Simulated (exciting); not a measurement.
# Electron–core-hole interaction in the O K spectrum of BaO

Aim: the O K absorption edge of BaO with the electron–hole interaction treated explicitly, and what each term of the kernel does.

Method: X-ray absorption, core-level Bethe-Salpeter equation, exchange and statically screened direct term, Tamm-Dancoff, all-electron LAPW+lo LDA, in exciting sodium.

The database entry behind the starting cell differs from later determinations by our own check (about 0.7 % short), so it need not match the best structure at ambient conditions.

## 1. Set-up

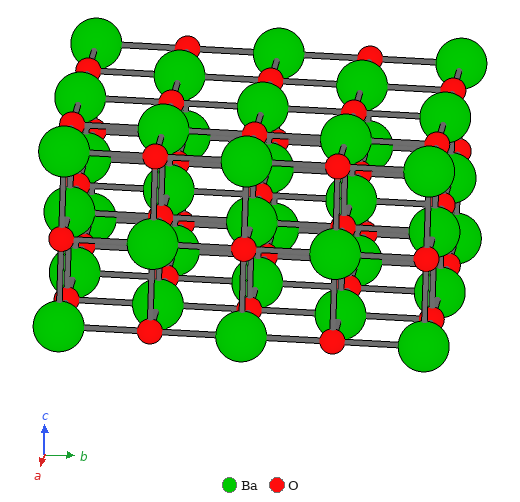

The starting structure, seen slightly off an axis (barium green, oxygen red). 2×2×1 cells are drawn. This picture shows the conventional cell, with its axes. Some periodic images of atoms are drawn too.

Coordinates:

```xyz
2
Lattice="0.0000 2.7500 2.7500 2.7500 0.0000 2.7500 2.7500 2.7500 0.0000" Properties=species:S:1:pos:R:3 pbc="T T T"
Ba    0.0000    0.0000    0.0000
O     2.7500    2.7500    2.7500
```

Differences between curves are given as r.m.s. difference over r.m.s. height.

## 2. The self-consistent potential

The species files are the program's own, with muffin-tin radii set in the input.

The input, input.xml:

```
<input>
  <title>BaO</title>
  <structure speciespath="." autormt="false" epslat="1.0e-5">
    <crystal>
      <basevect>0.0000000000 5.1967468418 5.1967468418</basevect>
      <basevect>5.1967468418 0.0000000000 5.1967468418</basevect>
      <basevect>5.1967468418 5.1967468418 0.0000000000</basevect>
    </crystal>
    <species speciesfile="Ba.xml" rmt="2.464">
      <atom coord="0.0000000000 0.0000000000 0.0000000000"/>
    </species>
    <species speciesfile="O.xml" rmt="2.300">
      <atom coord="0.5000000000 0.5000000000 0.5000000000"/>
    </species>
  </structure>
  <groundstate do="fromscratch" xctype="LDA_PW" ngridk="4 4 4" rgkmax="7" gmaxvr="14" nempty="8" swidth="0.001" maxscl="100" epsengy="1e-5"/>
</input>
```

Command:

```bash
OMP_NUM_THREADS=1 mpirun -n 4 exciting
```

Numbers of over 12 decimals in the logs are rounded to 6 here.

Log:

```text
EXCITING SODIUM started
********************************************************************************
* Ground-state run starting from atomic densities                              *
********************************************************************************
+ Starting initialization                                                      +
[... lattice and species ...]
 Spin treatment                             :    spin-unpolarised
 Number of Bravais lattice symmetries       :      48
[...]
+ Self-consistent loop stopped                                                 +
 STATE.OUT is written
********************************************************************************
* Groundstate module stopped                                                   *
********************************************************************************
 Total time spent (seconds)                 :        18.17
- CAUTION! Warnings have been written in file WARNING.OUT !                    -
| EXCITING SODIUM stopped                                                      =
[key lines of the parts left out:]
Total energy                               :     -8208.06749060
Fermi energy                               :         0.23856123
```

The job ended after 20 s (4 MPI ranks of Arm Neoverse V1, shared host).

The warnings file holds hints only, no warning.

The mesh shows a gap of 1.83 eV. Core levels (Dirac, from the valence top):

```csv
atom,level,energy (eV)
Ba,2p3/2,-5149.2
Ba,3s1/2,-1231.7
Ba,3p1/2,-1089.4
Ba,3p3/2,-1015.7
Ba,3d3/2,-765.1
Ba,3d5/2,-749.4
Ba,4s1/2,-234.5
Ba,4p1/2,-182.8
Ba,4p3/2,-167.3
O,1s1/2,-499.7
```

## 3. A richer basis for the empty states

Each species file gets more local orbitals, built from u and its energy derivative at 0.15 Ha and u at 0.9 Ha.

input.xml is that of step 2.

The input, SPECIES.xml, added lines:

```
<lo l="L">  <!-- L = 0, 1, 2, and 3 from Cs on -->
  <wf matchingOrder="0" trialEnergy="0.1500" searchE="false"/>
  <wf matchingOrder="1" trialEnergy="0.1500" searchE="false"/>
  <wf matchingOrder="0" trialEnergy="0.9000" searchE="false"/>
</lo>
```

Command:

```bash
OMP_NUM_THREADS=1 mpirun -n 4 exciting
```

Log:

```text
EXCITING SODIUM started
********************************************************************************
* Ground-state run starting from atomic densities                              *
********************************************************************************
+ Starting initialization                                                      +
[... lattice and species ...]
 Spin treatment                             :    spin-unpolarised
 Number of Bravais lattice symmetries       :      48
[...]
+ Self-consistent loop stopped                                                 +
 STATE.OUT is written
********************************************************************************
* Groundstate module stopped                                                   *
********************************************************************************
 Total time spent (seconds)                 :        14.55
- CAUTION! Warnings have been written in file WARNING.OUT !                    -
| EXCITING SODIUM stopped                                                      =
[key lines of the parts left out:]
Total energy                               :     -8208.06913157
Fermi energy                               :         0.23936941
```

Run time: 16 s. Hardware: 4 MPI ranks.

Against the first ground state the total energy moves by -22 meV an atom and the gap by -0.01 eV.

## 4. Screening, kernels and BSE for O atom 2

The absorber has 6 Ba at 2.75 Å (octahedral, site symmetry m-3m).

input.xml, as its differences from that of step 3:

```diff
@@ -15,3 +15,20 @@
   </structure>
-  <groundstate do="fromscratch" xctype="LDA_PW" ngridk="4 4 4" rgkmax="7" gmaxvr="14" nempty="8" swidth="0.001" maxscl="100" epsengy="1e-5"/>
+  <groundstate do="skip" xctype="LDA_PW" ngridk="4 4 4" rgkmax="7" gmaxvr="14" nempty="8" swidth="0.001" maxscl="100" epsengy="1e-5"/>
+  <xs xstype="BSE" ngridk="5 5 5" ngridq="5 5 5" vkloff="0.097 0.273 0.493" rgkmax="7" nempty="33" gqmax="3" lmaxapwwf="5" lmaxemat="2" broad="0.01654" tevout="true">
+    <energywindow intv="17.984 19.601" points="439"/>
+    <screening screentype="full" nempty="50"/>
+    <BSE xas="true" xasspecies="2" xasatom="1" xasedge="K" bsetype="singlet" nstlxas="1 29"/>
+    <qpointset>
+      <qpoint>0 0 0</qpoint>
+    </qpointset>
+    <plan>
+      <doonly task="xsgeneigvec"/>
+      <doonly task="writepmatxs"/>
+      <doonly task="scrgeneigvec"/>
+      <doonly task="scrwritepmat"/>
+      <doonly task="screen"/>
+      <doonly task="scrcoulint"/>
+      <doonly task="exccoulint"/>
+    </plan>
+  </xs>
 </input>
```

The input, input.xml for the last start (plan only):

```
  <plan>
    <doonly task="bse"/>
  </plan>
```

Command:

```bash
OMP_NUM_THREADS=1 mpirun -n 4 exciting
OMP_NUM_THREADS=4 exciting
```

Log:

```text
| EXCITING SODIUM started for task xsgeneigvec ( 301)                          =
One-shot GS runs for BSE calculations
One-shot GS runs for k+qmt/2 grids
Info(xsgeneigvec): Generating eigenvectors for Q-point      1
Info(xsgeneigvec): Generation of eigenvectors finished
| EXCITING SODIUM started for task writepmatxs ( 320)                          =
Info(writepmatxs): Momentum matrix elements finished
| EXCITING SODIUM started for task scrgeneigvec ( 401)                         =
One-shot GS runs for BSE calculations
One-shot GS runs for k+qmt/2 grids
[...]
Info(setup_bse_block): Setting up RR part of hamiltonian
Info(setup_bse_block): Singlet spin state
Info(bse): Diagonalizing RR Hamiltonian (TDA)
Info(bse): Invoking Lapack routine ZHEEVR
      7250 eigen solutions found in the interval:
         i1=       1 i2=    7250
Info(bse): Writing excition energies and oscillator strengths to text file.
Info(makespectrum_dist): Making spectrum using formula for coupling with time reversed AR basis.
Info(makespectrum_dist): Using formalism for vanishing momentum transfer.
Info(writederived): Writing quantities derived from the macroscopic dielectric function.
Info(bselauncher): Spectrum finished for iqmt=  1
Info(bselauncher): All done for BSE type singlet
```

Run time: 21 min. Hardware: 4 MPI ranks.

Wall time by task: xsgeneigvec 5.1 s, writepmatxs 7.6 s, scrgeneigvec 3 s, scrwritepmat 2.4 s, screen 92 s, scrcoulint 8.9 min, exccoulint 7.4 min, bse 2.7 min.

The O K spectrum of O atom 2 (energy from the Kohn–Sham onset, core level to the lowest empty state found on the meshes used, 501.38 eV; the ground-state mesh sets it, and the shifted mesh has its lowest transition 0.08 eV above it; Im ε scaled to the maximum of the singlet run; cut below the end of the band set):

```csv
E (eV),Im ε
-3.0,0.03
-2.0,0.05
-1.0,0.10
0.0,0.34
1.0,0.95
2.0,0.74
3.0,0.61
4.0,0.58
5.0,0.69
6.0,0.66
7.0,0.38
8.0,0.32
9.0,0.18
10.0,0.18
11.0,0.19
12.0,0.14
13.0,0.14
14.0,0.19
15.0,0.13
16.0,0.20
17.0,0.41
18.0,0.46
19.0,0.37
20.0,0.21
21.0,0.12
22.0,0.12
23.0,0.12
24.0,0.15
25.0,0.20
26.0,0.19
```

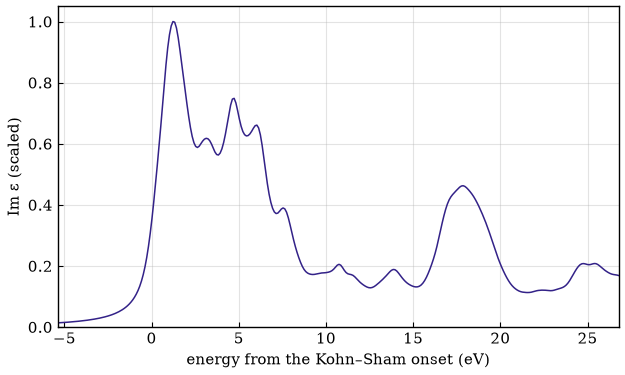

The O K edge of O atom 2.

Maxima (height): 1.2 eV (1.00), 3.1 eV (0.62), 4.7 eV (0.75), 6.0 eV (0.66), 7.5 eV (0.39), 17.9 eV (0.46) and 25.4 eV (0.21); 2 lower ones aren't listed.

The Hamiltonian has 7250 rows. The lowest groups of eigenvalues and the brightest ones, on the scale above (the program counts from the shifted mesh's onset, 0.08 eV higher). Core spinors bring spin-forbidden partners, so dark means forbidden by spin or by symmetry, and the shifted mesh splits states that symmetry would keep together:

```csv
energy (eV),states within 10 meV,relative strength
-0.466,2,0.0054
-0.319,2,0.0044
-0.302,2,0.0093
-0.096,2,0.13
-0.062,2,0.049
-0.036,2,0.0011
0.861,2,1.00
0.916,1,0.48
1.234,2,0.66
1.279,2,0.53
1.416,4,0.67
4.680,4,0.52
4.716,6,0.55
```

## 5. Independent particles

input.xml, as its differences from that of step 4:

```diff
@@ -19,3 +19,3 @@
     <screening screentype="full" nempty="50"/>
-    <BSE xas="true" xasspecies="2" xasatom="1" xasedge="K" bsetype="singlet" nstlxas="1 29"/>
+    <BSE xas="true" xasspecies="2" xasatom="1" xasedge="K" bsetype="IP" nstlxas="1 29"/>
     <qpointset>
@@ -24,9 +24,3 @@
     <plan>
-      <doonly task="xsgeneigvec"/>
-      <doonly task="writepmatxs"/>
-      <doonly task="scrgeneigvec"/>
-      <doonly task="scrwritepmat"/>
-      <doonly task="screen"/>
-      <doonly task="scrcoulint"/>
-      <doonly task="exccoulint"/>
+      <doonly task="bse"/>
     </plan>
```

Command:

```bash
OMP_NUM_THREADS=4 exciting
```

Log:

```text
| EXCITING SODIUM started for task bse ( 445)                                  =
Info(bselauncher): Init time:    0.875617
Info(bselauncher): Setting up and diagonalizing BSE Hamiltonian.
Info(bselauncher): Using momentum transfer vectors from list :   1 to  1
Info(bselauncher): Distributing qmt-points over   1 processes.
Info(bselauncher): BSE type: IP
Info(bselauncher): Momentum transfer list index: iqmt=  1
Info(bselauncher): Momentum transfer: vqmtl=   0.000   0.000   0.000
Info(bse): Inspecting occupations...
Info(setranges_modxs): Number of non-reduced k-points:      125
[...]
highest unoccupied state:  42
  Opening gap with a scissor of:      0.000/H      0.000/eV
Info(select_transitions): Number of participating transitions:    7250
Info(bse): Selecting transitions...
Info(bse):bsegap (eV):   501.452629
Info(bse): IP requested, nothing much to do
Info(bse): Writing excition energies and oscillator strengths to text file.
Info(makespectrum_dist): Making spectrum using formula for coupling with time reversed AR basis.
Info(makespectrum_dist): Using formalism for vanishing momentum transfer.
Info(writederived): Writing quantities derived from the macroscopic dielectric function.
Info(bselauncher): Spectrum finished for iqmt=  1
Info(bselauncher): All done for BSE type IP
```

Run time: 3 s. Hardware: 4 threads.

Maxima (height): 4.0 eV (0.54), 5.7 eV (0.52), 7.4 eV (0.82), 8.9 eV (0.68) and 20.1 eV (0.58); 3 lower ones aren't listed. Against the singlet run the r.m.s. difference is 64 %. Moving the earlier curve by +2.4 eV leaves 33 %. The highest maximum lies at 7.4 eV (0.82), against 1.2 eV (1.00).

## 6. Exchange alone

input.xml, as its differences from that of step 5:

```diff
@@ -19,3 +19,3 @@
     <screening screentype="full" nempty="50"/>
-    <BSE xas="true" xasspecies="2" xasatom="1" xasedge="K" bsetype="IP" nstlxas="1 29"/>
+    <BSE xas="true" xasspecies="2" xasatom="1" xasedge="K" bsetype="RPA" nstlxas="1 29"/>
     <qpointset>
```

Command:

```bash
OMP_NUM_THREADS=4 exciting
```

Log:

```text
| EXCITING SODIUM started for task bse ( 445)                                  =
Info(bselauncher): Init time:    0.877474
Info(bselauncher): Setting up and diagonalizing BSE Hamiltonian.
Info(bselauncher): Using momentum transfer vectors from list :   1 to  1
Info(bselauncher): Distributing qmt-points over   1 processes.
Info(bselauncher): BSE type: RPA
Info(bselauncher): Momentum transfer list index: iqmt=  1
Info(bselauncher): Momentum transfer: vqmtl=   0.000   0.000   0.000
Info(bse): Inspecting occupations...
Info(setranges_modxs): Number of non-reduced k-points:      125
[...]
Info(setup_bse_block): Setting up RR part of hamiltonian
Info(setup_bse_block): Using RPA approximation
Info(bse): Diagonalizing RR Hamiltonian (TDA)
Info(bse): Invoking Lapack routine ZHEEVR
      7250 eigen solutions found in the interval:
         i1=       1 i2=    7250
Info(bse): Writing excition energies and oscillator strengths to text file.
Info(makespectrum_dist): Making spectrum using formula for coupling with time reversed AR basis.
Info(makespectrum_dist): Using formalism for vanishing momentum transfer.
Info(writederived): Writing quantities derived from the macroscopic dielectric function.
Info(bselauncher): Spectrum finished for iqmt=  1
Info(bselauncher): All done for BSE type RPA
```

Elapsed: 2.7 min, on 4 threads.

Maxima (height): 4.1 eV (0.52), 5.8 eV (0.51), 7.4 eV (0.81), 8.9 eV (0.69) and 20.2 eV (0.59); 3 lower ones aren't listed. Against the independent-particle run the r.m.s. difference is 3 %.

## 7. Direct term alone

input.xml, as its differences from that of step 6:

```diff
@@ -19,3 +19,3 @@
     <screening screentype="full" nempty="50"/>
-    <BSE xas="true" xasspecies="2" xasatom="1" xasedge="K" bsetype="RPA" nstlxas="1 29"/>
+    <BSE xas="true" xasspecies="2" xasatom="1" xasedge="K" bsetype="triplet" nstlxas="1 29"/>
     <qpointset>
```

Command:

```bash
OMP_NUM_THREADS=4 exciting
```

Log:

```text
| EXCITING SODIUM started for task bse ( 445)                                  =
Info(bselauncher): Init time:    0.876367
Info(bselauncher): Setting up and diagonalizing BSE Hamiltonian.
Info(bselauncher): Using momentum transfer vectors from list :   1 to  1
Info(bselauncher): Distributing qmt-points over   1 processes.
Info(bselauncher): BSE type: triplet
Info(bselauncher): Momentum transfer list index: iqmt=  1
Info(bselauncher): Momentum transfer: vqmtl=   0.000   0.000   0.000
Info(bse): Inspecting occupations...
[...]
Info(setup_bse_block): Setting up RR part of hamiltonian
Info(setup_bse_block): Triplet spin state
Info(bse): Diagonalizing RR Hamiltonian (TDA)
Info(bse): Invoking Lapack routine ZHEEVR
      7250 eigen solutions found in the interval:
         i1=       1 i2=    7250
Info(bse): Writing excition energies and oscillator strengths to text file.
Info(makespectrum_dist): Making spectrum using formula for coupling with time reversed AR basis.
Info(makespectrum_dist): Using formalism for vanishing momentum transfer.
Info(writederived): Writing quantities derived from the macroscopic dielectric function.
Info(bselauncher): Spectrum finished for iqmt=  1
Info(bselauncher): All done for BSE type triplet
```

It took 2.7 min on 4 threads.

Maxima (height): 1.2 eV (1.05), 3.1 eV (0.62), 4.6 eV (0.75), 5.9 eV (0.64) and 17.8 eV (0.46); 4 lower ones aren't listed. Against the singlet run the r.m.s. difference is 4 %. The highest maximum lies at 1.2 eV (1.05), against 1.2 eV (1.00).

## 8. Broadening

Changed against the first singlet run: half width (eV) from 0.45 to 0.11.

input.xml, as its differences from that of step 7:

```diff
@@ -16,6 +16,6 @@
   <groundstate do="skip" xctype="LDA_PW" ngridk="4 4 4" rgkmax="7" gmaxvr="14" nempty="8" swidth="0.001" maxscl="100" epsengy="1e-5"/>
-  <xs xstype="BSE" ngridk="5 5 5" ngridq="5 5 5" vkloff="0.097 0.273 0.493" rgkmax="7" nempty="33" gqmax="3" lmaxapwwf="5" lmaxemat="2" broad="0.01654" tevout="true">
-    <energywindow intv="17.984 19.601" points="439"/>
+  <xs xstype="BSE" ngridk="5 5 5" ngridq="5 5 5" vkloff="0.097 0.273 0.493" rgkmax="7" nempty="33" gqmax="3" lmaxapwwf="5" lmaxemat="2" broad="0.00404" tevout="true">
+    <energywindow intv="17.984 19.601" points="1199"/>
     <screening screentype="full" nempty="50"/>
-    <BSE xas="true" xasspecies="2" xasatom="1" xasedge="K" bsetype="triplet" nstlxas="1 29"/>
+    <BSE xas="true" xasspecies="2" xasatom="1" xasedge="K" bsetype="singlet" nstlxas="1 29"/>
     <qpointset>
```

Command:

```bash
OMP_NUM_THREADS=4 exciting
```

Log:

```text
| EXCITING SODIUM started for task bse ( 445)                                  =
Info(bselauncher): Init time:    0.872726
Info(bselauncher): Setting up and diagonalizing BSE Hamiltonian.
Info(bselauncher): Using momentum transfer vectors from list :   1 to  1
Info(bselauncher): Distributing qmt-points over   1 processes.
Info(bselauncher): BSE type: singlet
Info(bselauncher): Momentum transfer list index: iqmt=  1
Info(bselauncher): Momentum transfer: vqmtl=   0.000   0.000   0.000
Info(bse): Inspecting occupations...
[...]
Info(setup_bse_block): Setting up RR part of hamiltonian
Info(setup_bse_block): Singlet spin state
Info(bse): Diagonalizing RR Hamiltonian (TDA)
Info(bse): Invoking Lapack routine ZHEEVR
      7250 eigen solutions found in the interval:
         i1=       1 i2=    7250
Info(bse): Writing excition energies and oscillator strengths to text file.
Info(makespectrum_dist): Making spectrum using formula for coupling with time reversed AR basis.
Info(makespectrum_dist): Using formalism for vanishing momentum transfer.
Info(writederived): Writing quantities derived from the macroscopic dielectric function.
Info(bselauncher): Spectrum finished for iqmt=  1
Info(bselauncher): All done for BSE type singlet
```

It took 2.7 min on 4 threads.

Against the singlet run the r.m.s. difference is 26 %. The highest maximum lies at 1.3 eV (1.49), against 1.2 eV (1.00). Only the width of each line changes; the area stays. A table step wider than the lines misses their tops.

```csv
E (eV),first run,this run
-3.0,0.03,0.01
-2.0,0.05,0.01
-1.0,0.10,0.02
0.0,0.34,0.24
1.0,0.95,1.26
2.0,0.74,0.83
3.0,0.61,0.69
4.0,0.58,0.50
5.0,0.69,0.65
6.0,0.66,0.87
7.0,0.38,0.28
8.0,0.32,0.30
9.0,0.18,0.12
10.0,0.18,0.16
11.0,0.19,0.16
12.0,0.14,0.13
13.0,0.14,0.13
14.0,0.19,0.25
15.0,0.13,0.09
16.0,0.20,0.17
17.0,0.41,0.53
18.0,0.46,0.54
19.0,0.37,0.40
20.0,0.21,0.18
21.0,0.12,0.08
22.0,0.12,0.11
23.0,0.12,0.09
24.0,0.15,0.13
25.0,0.20,0.19
26.0,0.19,0.19
```

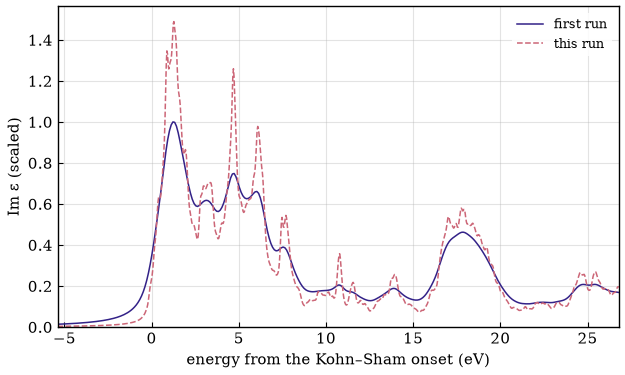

This run beside the first singlet run.

[end of part 1 of 2]

[Banner, clock and machine lines of the logs are left out without a mark of their own.]

[Logs are printed without paths, hosts, clocks, repeated set-up lines and the standing remarks that a program may print on its own settings, such as how far it seeks lower states.]

[Hosts, paths, dates, database ids (printed as entryN), source tags and the programs' standing remarks are cut or masked in the printed files.]
